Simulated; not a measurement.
# Single-point calculation of Cu

Cu (1 atom in the cell), computed with DFT, PBEsol, plane waves, PAW, no spin polarisation.

The structure derives from an entry of the Crystallography Open Database. Figures and captions count atoms from 1; the log counts them from 0 in places.

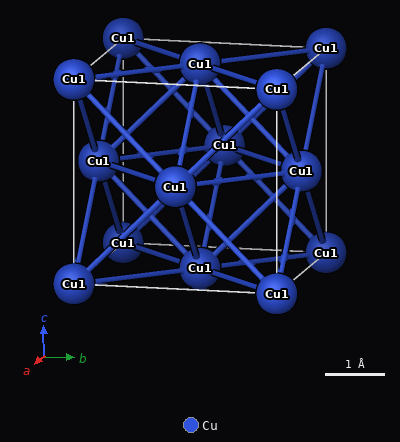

Fig. 1: The input geometry (ball-and-stick view of the cell 4 times as large as that of the calculation, set on its symmetry axes, seen slightly off an axis; atoms are numbered from 1 in the order of the input). An atom can appear more than once, as a periodic image. Near neighbours in the periodic cell (some may lie outside the picture): Cu has 12 Cu at 2.52 Å.

### The input
```yaml
crystal:
  lattice:
    - [2.5196845177, 0.0, 0.0]
    - [-1.2598422588, 2.1821108018, 0.0]
    - [1.2598422588, 0.7273702673, 2.0573137937]
  atoms:
    - { symbol: Cu, position: [0.0, 0.0, 0.0] }
basis:
  ecutwfc: 420
  ecutrho_ratio: 6
kpoints:
  mp_grid: { grid: [15, 15, 17], shift: [0.5, 0.5, 0.5] }
hamiltonian:
  xc: pbesol
scf:
  occupations: { method: fermi_dirac, width: 0.01 }
output:
  forces: true
  eigenvalues: true
  stress: true
```

Machine: 4 threads of Intel Xeon (Granite Rapids), 32 GiB of memory available, shared host.

Run as:
```bash
dft run input.yaml --threads 4 --pin off --max-ram 10240MiB --backend cpu --events-out ev --progress --plain --runs-dir out
```

### Log
```
Warning: crystal.symmetry: narrowed to the stabiliser of the k-point mesh — unitary ops 48 → 2; excluded 46 operations that carry a point of the 15×15×17 mesh (shift [0.5, 0.5, 0.5]) off the mesh (the run samples exactly the mesh kpoints.mp_grid names, as under crystal.symmetry.detect: false, and its converged state has the mesh's symmetry, not the crystal's; ε∞, the Born charges and the force constants of a linear response (`dielectric:` by the response, `phonons.method: dfpt`) are averaged over those of the crystal's operations that the state keeps within a tolerance, where `mesh_tensors`, `unaveraged_element` or `gamma_mean_max_change_ev_ang2` stands beside them; a row that `dielectric.field_direction` solves alone is averaged likewise, with nothing beside; a Γ-centred mesh of equal divisions is mapped onto itself by every operation and keeps the whole group, as does a half-shifted one under kpoints.further_shifts: images)
Engine: dft, x86_64-unknown-linux-gnu
Pseudopotentials: kind: paw
Pseudopotential: Cu, paw, valence charge 19, recommended cutoff 420 eV (normal), Cu.paw
Functional definition: PBEsol
  exchange = pbesol_x
  correlation = pbesol_c
Crystal: 1 atoms, lattice volume = 11.312 Å³
Basis set: ecut = 420 eV, 229 PW (Γ), exchange–correlation on 48×48×48 points (8 copies of the dense FFT grid, shifted against one another)
Bands: 14, of which v1, the nominal top of the filled ones, is band 10 counted from 1 (9 counted from 0)
Symmetry: 2 space group operations
k-points: 1913 of 3825
Non-local potential: Cu, projectors of the file, l = 0: 3, l = 1: 2, l = 2: 3, l = 3: 1
PAW form: soft (Blöchl's): semilocal exchange-correlation on the pseudo side does not see the compensation charge
PAW frozen core: Cu, regenerated for the run's functional, and the local potential with it (the file was generated under x = pbe(κ = 0.804, μ = 0.2195149727645171), c = pbe(β = 0.06672455060314922))
PAW one-centre angular grid: Cu, 590 points (default); XC on 64 Gauss nodes
Initial density: superposition of atomic densities (neutral atoms: chi_scale 0, normalization atom), corrected by the library's trained network
Initial wavefunctions: pseudopotential atomic-orbital guess
Functional: x = pbesol(κ = 0.804, μ = 0.12345679012345678), c = pbesol(β = 0.046)
SCF iter   1: F=—  HF=-6588.779439 eV  |F-HF|=—  |Δ(HF+E_count)|=         —  Δρ=2.05e-2  dr2=2.43e-2  ethr=1.77e-3  ⟨swp⟩=5.0  Hψ=137996  notcnv=0
preconditioner: auto → none  [metal: Δε(μ)=0.005 eV  Ē_g=17.434 eV  σ=0.010 eV  W_gap=0.13  n_scr=0 (ndim 8)  ℏωp=36.6 eV  f_vac=0.000  D(μ)=0.29/eV (n_scr^D=0)]
SCF iter   2: F=—  HF=-6588.773624 eV  |F-HF|=—  |Δ(HF+E_count)|=   5.82e-3  Δρ=1.02e-3  dr2=5.03e-5  ethr=1.28e-4  ⟨swp⟩=2.9  Hψ=57997  notcnv=0  defer=892
SCF iter   3: F=—  HF=-6588.773600 eV  |F-HF|=—  |Δ(HF+E_count)|=   2.38e-5  Δρ=9.53e-4  dr2=3.98e-5  ethr=2.65e-7  ⟨swp⟩=2.0  Hψ=51768  notcnv=0  defer=892
SCF iter   4: F=—  HF=-6588.773623 eV  |F-HF|=—  |Δ(HF+E_count)|=   2.25e-5  Δρ=7.17e-5  dr2=2.20e-7  ethr=2.10e-7  ⟨swp⟩=1.0  Hψ=25890  notcnv=0  defer=892
iter 5 did not close the SCF: its close was put off for the readings that it lacked (scf_convergence_deferred on its scf_iter line)
SCF iter   5: F=-6588.773623 eV  HF=-6588.773623 eV  |F-HF|=1.46e-11  |Δ(HF+E_count)|=   2.36e-7  Δρ=3.04e-6  dr2=4.96e-10  ethr=1.16e-9  ⟨swp⟩=2.3  Hψ=38787  notcnv=0  defer=892
SCF iter   6: F=-6588.773623 eV  HF=-6588.773623 eV  |F-HF|=3.64e-12  |Δ(HF+E_count)|=  1.33e-10  Δρ=1.42e-7  dr2=9.54e-13  ethr=2.61e-12  ⟨swp⟩=2.7  Hψ=88715  notcnv=0
SCF 1 converged in 6 iterations: F = -6588.773623 eV  dr2 = 9.54e-13
  greatest PAW one-centre occupation: 1.000 electrons in one spin orbital (limit 2), on the Cu atom at site 0 (counted from 0), in its partial waves of l = 0
```

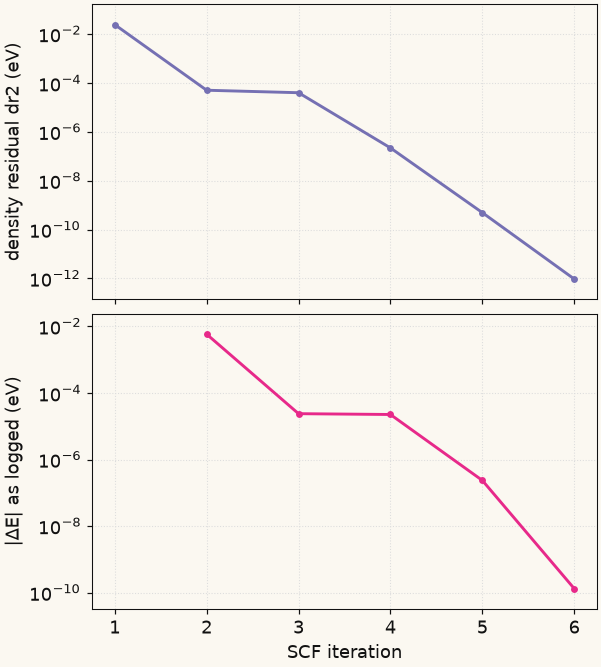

Fig. 2: Convergence of the self-consistent field: density residual dr2 and size of the energy change against the SCF iteration. The residual falls at every step.

```
SCF converged after 6 iterations
Free energy (F): -6588.773623 eV
Harris-Foulkes:  -6588.773623 eV  (|F-HF|=3.64e-12)
Internal energy: -6588.773538 eV  (E = F + TS)
E sigma→0 (E₀):  -6588.773581 eV
Entropy (-TS):   -0.000085 eV (-0.085 meV/atom)
Fermi energy:    17.508819 eV
--- Per-component energies (eV) ---
  E_band       = -345.489275
  E_kinetic    = 300.645010
  E_local      = -3969.645790  (includes V_loc(G=0)·N_el)
  E_nonlocal   = 391.045406
  E_hartree    = 1748.381998
  E_xc         = -89.407719
  E_vxc        = -115.897843  (∫ρ·V_xc dr)
  E_paw        = -1625.784353  (= ΣΔE_a)
  E_vpaw       = -448.400187  (= ΣTr[D̂ρ^β])
  E_aug_tail   = 0.000136  (compensation charges beyond the density's cutoff)
  E_ewald      = -3344.214428
  E_core_change = 0.206202  (= ΣΔE_core)
  E_smearing   = -0.000085  (= −TS)
  E_closure    = -0.000000  (closes the sum)
  Σ components = -6588.773623   (vs F -6588.773623, Δ=0.00e0)
--- Forces (eV/Å), atoms counted from 1 ---
  atom   1  Cu     0.00000000     0.00000000     0.00000000
  max |Σ_I F_I| component: 0.00e0 eV/Å
--- Stress (GPa, compression-positive) ---
        0.364593      -0.500409       0.041559
       -0.500409      -0.467537       0.325980
        0.041559       0.325980       0.098691
  P = ⅓ Tr σ = -0.0014 GPa (-0.014 kbar)
--- Band table (eV; the first three rows and the last of 1913) ---
  k-point 0: bands = ["-94.8288", "-52.2882", "-52.2815", "-52.2766", "7.8607", "14.3624", "14.4143", "14.4187", "15.2729", "15.2964", "39.9653", "41.7808", "42.4920", "43.4337"]
  k-point 1: bands = ["-94.8283", "-52.2884", "-52.2851", "-52.2776", "7.9731", "14.3293", "14.4392", "14.4466", "15.2423", "15.3095", "39.5135", "41.0487", "41.9271", "43.1390"]
  k-point 2: bands = ["-94.8267", "-52.2976", "-52.2889", "-52.2799", "8.3404", "14.2486", "14.5040", "14.5143", "15.1898", "15.3247", "37.3708", "39.5097", "41.7049", "43.5444"]
  k-point 1912: bands = ["-94.8066", "-52.4025", "-52.3334", "-52.3264", "12.3807", "12.8775", "15.8925", "16.0597", "16.0638", "18.9058", "24.9276", "30.8428", "30.8439", "35.5178"]
```

### Key numbers

| quantity | value |
| --- | --- |
| outcome | converged |
| space group (tolerance 0.01 Å) | Fm-3m (225) |
| electrons treated | 19 |
| free energy | −6588.7736 eV |
| Fermi energy | 17.509 eV |
| gap on the k-point mesh | none (metallic) |
| pressure | 0.00 GPa |
| largest force (length of the vector) | under 0.001 eV/Å |
| wall time | 2.7 s (CPU time 9.2 s) |
| peak memory | 0.65 GiB |

### Remarks

Settings chosen away from the usual ones: kpoints.mp_grid.shift set to [0.5, 0.5, 0.5]; scf.occupations.method set to fermi_dirac (from gaussian); scf.occupations.width set to 0.01 (from 0.1); basis.ecutrho_ratio set to 6. Warnings of the run: the k-point mesh lowers the symmetry that the run can use.
